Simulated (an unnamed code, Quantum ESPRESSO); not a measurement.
# K2Se (Fm-3m): what goes wrong in a phonon run

What do faulty inputs do to a phonon run on K2Se (Fm-3m)?

Calculated with Quantum ESPRESSO 7.5; DFT LDA, scalar-relativistic, plane waves, PseudoDojo norm-conserving pseudopotentials.

### 1. Starting point

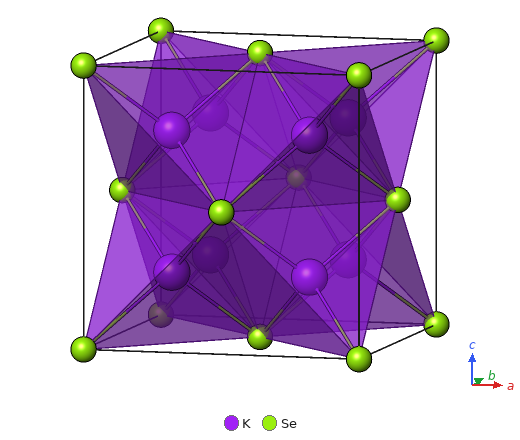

Start, viewed slightly off an axis; potassium purple, selenium green. This picture shows the conventional cell, with its axes. Some periodic images of atoms are drawn too.

### 2. Self-consistent run for the response

The response is built on this ground state, so it is converged far tighter than an energy would need. With a gap, occupations are fixed, which also allows the response to an electric field.

Input file scf.in:

```
 &control
    calculation='scf',
    prefix='x',
    outdir='./tmp',
    pseudo_dir='./pseudo',
    tprnfor=.true.,
    tstress=.true.,
 /
 &system
    ibrav=0,
    nat=3,
    ntyp=2,
    ecutwfc=78.0,
    occupations='fixed',
    nbnd=19,
 /
 &electrons
    conv_thr=1.0d-12,
    mixing_beta=0.7,
    electron_maxstep=100,
 /
ATOMIC_SPECIES
 K      39.0983  K.upf
 Se     78.9710  Se.upf
CELL_PARAMETERS angstrom
    -3.725547025    0.000000000    3.725547025
     0.000000000    3.725547025    3.725547025
    -3.725547025    3.725547025    0.000000000
ATOMIC_POSITIONS crystal
 K      0.750000000   0.750000000   0.750000000
 K      0.250000000   0.250000000   0.250000000
 Se     0.000000000   0.000000000   0.000000000
K_POINTS automatic
 6 6 6 0 0 0
```

On the command line:

```console
$ OMP_NUM_THREADS=1 mpirun -n 4 pw.x -nk 4 -in scf.in > scf.out
```

What it wrote:

```text
[banners, grids, parts of the stress and lines that vanish by symmetry left out]
Program PWSCF v.7.5
     Message from routine setup:
     using ibrav=0 with symmetry is DISCOURAGED, use correct ibrav instead
[...]
kinetic-energy cutoff     =      78.0000  Ry
     charge density cutoff     =     312.0000  Ry
     scf convergence threshold =      1.0E-12
[...]
Exchange-correlation= SLA  PW   NOGX NOGC
                           (   1   4   0   0   0   0   0)
[...]
48 Sym. Ops., with inversion, found
[...]
number of k points=    16
[...]
End of self-consistent calculation
[...]
highest occupied, lowest unoccupied level (ev):     3.3214    5.3968
!    total energy              =    -362.29578431 Ry
[...]
convergence has been achieved in  13 iterations
[...]
atom    1 type  1   force =    -0.00000000    0.00000000   -0.00000000
     atom    2 type  1   force =    -0.00000000   -0.00000000    0.00000000
     atom    3 type  2   force =    -0.00000000   -0.00000000    0.00000000
     Total force =     0.000000     Total SCF correction =     0.000000
[...]
total   stress  (Ry/bohr**3)                   (kbar)     P=       -1.23
[...]
XML data file, charge density, pseudopotentials, collected wavefunctions

   JOB DONE.
```

Elapsed: 20 s, on 4 MPI ranks of Arm Neoverse V1, shared host; 78 s of CPU time.

This step gave:

- volume per atom: 34.47 Å³
- pressure: -0.123 GPa
- gap on the k-mesh: 2.075 eV

The cell stands at -0.12 GPa, close enough for phonons.

### 3. Zone-centre response

At q = 0 one unit cell holds all displacements; symmetry groups them into irreducible representations that are solved one by one. The response to a field gives ε∞ and the Born charges, which polar modes need.

Input file ph.in:

```
phonons
 &inputph
    prefix='x',
    outdir='./tmp',
    fildyn='g.dyn',
    tr2_ph=1.0d-18,
    epsil=.true.,
 /
0.000000000 0.000000000 0.000000000
```

On the command line:

```console
$ OMP_NUM_THREADS=1 mpirun -n 4 ph.x -nk 4 -in ph.in > ph.out
```

What it wrote:

```text
[banners, grids, parts of the stress and lines that vanish by symmetry left out]
[banner, memory and clock lines left out]
Program PHONON v.7.5

     ./tmp/x.save/

     IMPORTANT: XC functional enforced from input :
     Exchange-correlation= PW
                           (   1   4   0   0   0   0   0)
     Any further DFT definition will be discarded
     Please, verify this is what you really want

     G-vector sticks info

     Reading collected, re-writing distributed wavefunctions in ./tmp/

     Number and degeneracy of irreps per q-point
       N         xq(1)         xq(2)         xq(3)   N irreps
       1   0.000000000   0.000000000   0.000000000       3
        3   3   3

     Calculation of q =    0.0000000   0.0000000   0.0000000

     phonons

     bravais-lattice index     =            0
     lattice parameter (alat)  =       9.9564  a.u.
     unit-cell volume          =     697.9057 (a.u.)^3
     number of atoms/cell      =            3
     number of atomic types    =            2
     kinetic-energy cut-off    =      78.0000  Ry
     charge density cut-off    =     312.0000  Ry
     convergence threshold     =      1.0E-18
     beta                      =       0.7000
     number of iterations used =            4
     Exchange-correlation= PW
                           (   1   4   0   0   0   0   0)

     celldm(1)=    9.95644  celldm(2)=    0.00000  celldm(3)=    0.00000
     celldm(4)=    0.00000  celldm(5)=    0.00000  celldm(6)=    0.00000

     crystal axes: (cart. coord. in units of alat)
               a(1) = ( -0.7071  0.0000  0.7071 )
               a(2) = (  0.0000  0.7071  0.7071 )
               a(3) = ( -0.7071  0.7071  0.0000 )

     reciprocal axes: (cart. coord. in units 2 pi/alat)
               b(1) = ( -0.7071 -0.7071  0.7071 )
               b(2) = (  0.7071  0.7071  0.7071 )
               b(3) = ( -0.7071  0.7071 -0.7071 )

     Atoms inside the unit cell:

     Cartesian axes

     site n.  atom      mass           positions (alat units)
        1  K      39.0983   tau(    1) = (   -1.06066    1.06066    1.06066  )
        2  K      39.0983   tau(    2) = (   -0.35355    0.35355    0.35355  )
        3  Se     78.9710   tau(    3) = (    0.00000    0.00000    0.00000  )

     Computing dynamical matrix for
                    q = (   0.0000000   0.0000000   0.0000000 )

     49 Sym.Ops. (with q -> -q+G )

     G cutoff =  783.4345  (  64767 G-vectors)     FFT grid: ( 60, 60, 60)
     number of k points=    16
                       cart. coord. in units 2pi/alat
        k(    1) = (   0.0000000   0.0000000   0.0000000), wk =   0.0092593
        k(    2) = (  -0.1178511   0.1178511  -0.1178511), wk =   0.0740741
        k(    3) = (  -0.2357023   0.2357023  -0.2357023), wk =   0.0740741
        [... further k-points left out ...]

     PseudoPot. # 1 for K  read from file:
     ./pseudo/K.upf
     Pseudo is Norm-conserving + core correction, Zval =  9.0
     Using radial grid of 2170 points,  6 beta functions with:
                l(1) =   0
                l(2) =   0
                l(3) =   1
                l(4) =   1
                l(5) =   2
                l(6) =   2

     PseudoPot. # 2 for Se read from file:
     ./pseudo/Se.upf
     Pseudo is Norm-conserving + core correction, Zval = 16.0
     Using radial grid of 1198 points,  6 beta functions with:
                l(1) =   0
                l(2) =   0
                l(3) =   1
                l(4) =   1
                l(5) =   2
                l(6) =   2

     Mode symmetry, O_h (m-3m)  point group:

     Electric field:
     Dielectric constant
     Born effective charges as d Force / d E

     Atomic displacements:
     There are    3 irreducible representations

     Representation     1      3 modes -  To be done

     Representation     2      3 modes -  To be done

     Representation     3      3 modes -  To be done

     Alpha used in Ewald sum =   2.8000

     Electric Fields Calculation

      thresh= 1.000E-02 alpha_mix =  0.700 |ddv_scf|^2 =  1.307E-07

      thresh= 3.615E-05 alpha_mix =  0.700 |ddv_scf|^2 =  2.066E-08

      thresh= 1.437E-05 alpha_mix =  0.700 |ddv_scf|^2 =  3.378E-10

      thresh= 1.838E-06 alpha_mix =  0.700 |ddv_scf|^2 =  1.657E-11

      thresh= 4.070E-07 alpha_mix =  0.700 |ddv_scf|^2 =  1.384E-12

      thresh= 1.176E-07 alpha_mix =  0.700 |ddv_scf|^2 =  1.033E-14

      thresh= 1.016E-08 alpha_mix =  0.700 |ddv_scf|^2 =  5.064E-16

      thresh= 2.250E-09 alpha_mix =  0.700 |ddv_scf|^2 =  1.448E-18

      thresh= 1.203E-10 alpha_mix =  0.700 |ddv_scf|^2 =  1.201E-19

     End of electric fields calculation

          Dielectric constant in cartesian axis

          (       3.441310501      -0.000000000      -0.000000000 )
          (       0.000000000       3.441310501      -0.000000000 )
          (      -0.000000000       0.000000000       3.441310501 )

          Effective charges (d Force / dE) in cartesian axis without acoustic sum rule applied (asr)

           atom    1  K     Mean Z*:        0.93005
      Ex  (        0.93005        0.00000       -0.00000 )
      Ey  (        0.00000        0.93005        0.00000 )
      Ez  (       -0.00000        0.00000        0.93005 )
           atom    2  K     Mean Z*:        0.93005
      Ex  (        0.93005       -0.00000       -0.00000 )
      Ey  (       -0.00000        0.93005        0.00000 )
      Ez  (       -0.00000        0.00000        0.93005 )
           atom    3  Se    Mean Z*:       -1.86197
      Ex  (       -1.86197        0.00000        0.00000 )
      Ey  (        0.00000       -1.86197        0.00000 )
      Ez  (       -0.00000        0.00000       -1.86197 )

          Effective charges Sum: Mean:       -0.00188
             -0.00188        0.00000       -0.00000
              0.00000       -0.00188        0.00000
             -0.00000        0.00000       -0.00188

          Effective charges (d Force / dE) in cartesian axis with asr applied:
           atom    1  K     Mean Z*:        0.93067
      E*x (        0.93067        0.00000       -0.00000 )
      E*y (        0.00000        0.93067        0.00000 )
      E*z (        0.00000        0.00000        0.93067 )
           atom    2  K     Mean Z*:        0.93067
      E*x (        0.93067       -0.00000       -0.00000 )
      E*y (       -0.00000        0.93067       -0.00000 )
      E*z (       -0.00000       -0.00000        0.93067 )
           atom    3  Se    Mean Z*:       -1.86134
      E*x (       -1.86134        0.00000        0.00000 )
      E*y (        0.00000       -1.86134       -0.00000 )
      E*z (        0.00000       -0.00000       -1.86134 )

     Representation #   1 modes #   1   2   3

     Self-consistent Calculation

      thresh= 1.000E-02 alpha_mix =  0.700 |ddv_scf|^2 =  2.217E-07

      thresh= 4.708E-05 alpha_mix =  0.700 |ddv_scf|^2 =  4.404E-08

      thresh= 2.099E-05 alpha_mix =  0.700 |ddv_scf|^2 =  2.157E-10

      thresh= 1.469E-06 alpha_mix =  0.700 |ddv_scf|^2 =  1.393E-12

      thresh= 1.180E-07 alpha_mix =  0.700 |ddv_scf|^2 =  9.366E-15

[...]
End of self-consistent calculation

     Convergence has been achieved

     Representation #   2 modes #   4   5   6

     Self-consistent Calculation

[...]
End of self-consistent calculation

     Convergence has been achieved

     Representation #   3 modes #   7   8   9

     Self-consistent Calculation

[...]
thresh= 3.501E-05 alpha_mix =  0.700 |ddv_scf|^2 =  2.255E-08

      thresh= 1.502E-05 alpha_mix =  0.700 |ddv_scf|^2 =  2.926E-10

      thresh= 1.711E-06 alpha_mix =  0.700 |ddv_scf|^2 =  1.781E-11

      thresh= 4.221E-07 alpha_mix =  0.700 |ddv_scf|^2 =  9.386E-14

      thresh= 3.064E-08 alpha_mix =  0.700 |ddv_scf|^2 =  3.238E-16

      thresh= 1.799E-09 alpha_mix =  0.700 |ddv_scf|^2 =  9.402E-18

      thresh= 3.066E-10 alpha_mix =  0.700 |ddv_scf|^2 =  4.766E-20

     End of self-consistent calculation

     Convergence has been achieved

     Number of q in the star =    1
     List of q in the star:
          1   0.000000000   0.000000000   0.000000000

          Dielectric constant in cartesian axis

          (       3.441310501      -0.000000000      -0.000000000 )
          (       0.000000000       3.441310501      -0.000000000 )
          (      -0.000000000       0.000000000       3.441310501 )

          Effective charges (d Force / dE) in cartesian axis without acoustic sum rule applied (asr)

           atom    1  K     Mean Z*:        0.93005
      Ex  (        0.93005        0.00000       -0.00000 )
      Ey  (        0.00000        0.93005        0.00000 )
      Ez  (       -0.00000        0.00000        0.93005 )
           atom    2  K     Mean Z*:        0.93005
      Ex  (        0.93005       -0.00000       -0.00000 )
      Ey  (       -0.00000        0.93005        0.00000 )
      Ez  (       -0.00000        0.00000        0.93005 )
           atom    3  Se    Mean Z*:       -1.86197
      Ex  (       -1.86197        0.00000        0.00000 )
      Ey  (        0.00000       -1.86197        0.00000 )
      Ez  (       -0.00000        0.00000       -1.86197 )

          Effective charges Sum: Mean:       -0.00188
             -0.00188        0.00000       -0.00000
              0.00000       -0.00188        0.00000
             -0.00000        0.00000       -0.00188

          Effective charges (d Force / dE) in cartesian axis with asr applied:
           atom    1  K     Mean Z*:        0.93067
      E*x (        0.93067        0.00000       -0.00000 )
      E*y (        0.00000        0.93067        0.00000 )
      E*z (        0.00000        0.00000        0.93067 )
           atom    2  K     Mean Z*:        0.93067
      E*x (        0.93067       -0.00000       -0.00000 )
      E*y (       -0.00000        0.93067       -0.00000 )
      E*z (       -0.00000       -0.00000        0.93067 )
           atom    3  Se    Mean Z*:       -1.86134
      E*x (       -1.86134        0.00000        0.00000 )
      E*y (        0.00000       -1.86134       -0.00000 )
      E*z (        0.00000       -0.00000       -1.86134 )

     Diagonalizing the dynamical matrix

     q = (    0.000000000   0.000000000   0.000000000 )

 **************************************************************************
     freq (    1) =      -0.078532 [THz] =      -2.619533 [cm-1]
     freq (    2) =      -0.078532 [THz] =      -2.619533 [cm-1]
     freq (    3) =      -0.078532 [THz] =      -2.619533 [cm-1]
     freq (    4) =       3.819795 [THz] =     127.414661 [cm-1]
     freq (    5) =       3.819795 [THz] =     127.414661 [cm-1]
     freq (    6) =       3.819795 [THz] =     127.414661 [cm-1]
     freq (    7) =       4.000865 [THz] =     133.454498 [cm-1]
     freq (    8) =       4.000865 [THz] =     133.454498 [cm-1]
     freq (    9) =       4.000865 [THz] =     133.454498 [cm-1]
 **************************************************************************

     Mode symmetry, O_h (m-3m)  point group:

     freq (   1-   3) =         -2.6  [cm-1]   --> T_1u G_15  G_4- I
     freq (   4-   6) =        127.4  [cm-1]   --> T_2g G_25' G_5+ R
     freq (   7-   9) =        133.5  [cm-1]   --> T_1u G_15  G_4- I
```

Wall time 15 min (4 MPI ranks); 39 min of CPU time.

Numbers from this step:

| Quantity | Value |
| --- | --- |
| miss of the charge sum rule | 0.001870 e |
| largest acoustic frequency at the zone centre before the sum rule | -2.62 cm⁻¹ |
| highest optical zone-centre mode (no LO-TO term) | 133.4 cm⁻¹ |
| lowest optical zone-centre mode | 127.4 cm⁻¹ |
| mean high-frequency dielectric constant | 3.441 |
| largest Born charge in size (third of the trace) | 1.862 e |

Optical modes; normalised displacements of the dynamical-matrix file. Modes at Γ, with each element's share of the kinetic energy:

```tsv
mode	frequency (cm⁻¹)	symmetry	K %	Se %
1	127.4	T2g	100	0
2	127.4	T2g	100	0
3	127.4	T2g	100	0
4	133.5	T1u	50	50
5	133.5	T1u	50	50
6	133.5	T1u	50	50
```

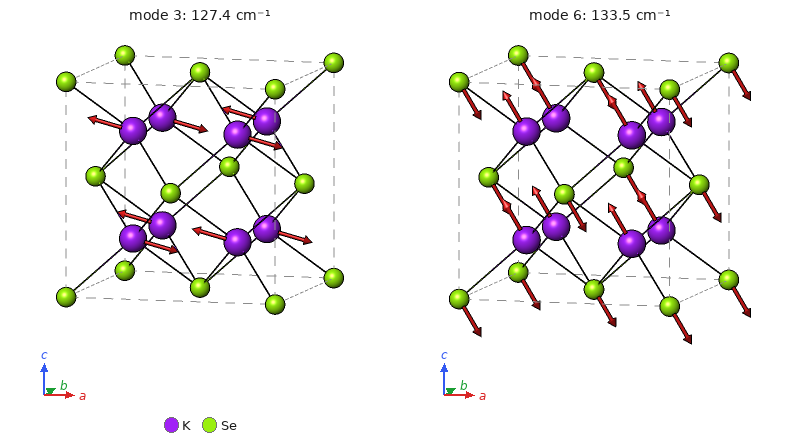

Displacement patterns of modes 3 and 6 at Γ; arrows are exaggerated. Some periodic images of atoms are drawn too.

Born charge (rows field, columns displacement), before the sum rule (e), principal values of the symmetric part by kind of site:

```tsv
atom	atoms with these values	low	middle	high	mean
K1	2	0.93	0.93	0.93	0.93
Se3	1	-1.86	-1.86	-1.86	-1.86
```

In full for Se3:

```
-1.86  0.00  0.00
 0.00 -1.86  0.00
 0.00  0.00 -1.86
```

High-frequency dielectric tensor:

```
3.44 0.00 0.00
0.00 3.44 0.00
0.00 0.00 3.44
```

The acoustic modes at Γ come out as far as 2.6 cm⁻¹ from zero, where they should vanish, a small numerical error; the Born charges miss their sum rule by 0.0019 e, which is good.

(Part 1 of 2 ends here.)

[Host names and launcher messages were left out of these logs when they were recorded.]

[Logs are printed without paths, hosts, clocks, repeated set-up lines and the standing remarks that a program may print on its own settings, such as how far it seeks lower states.]

[Hosts, paths, dates, database ids (printed as entryN), source tags and the programs' standing remarks are cut or masked in the printed files.]
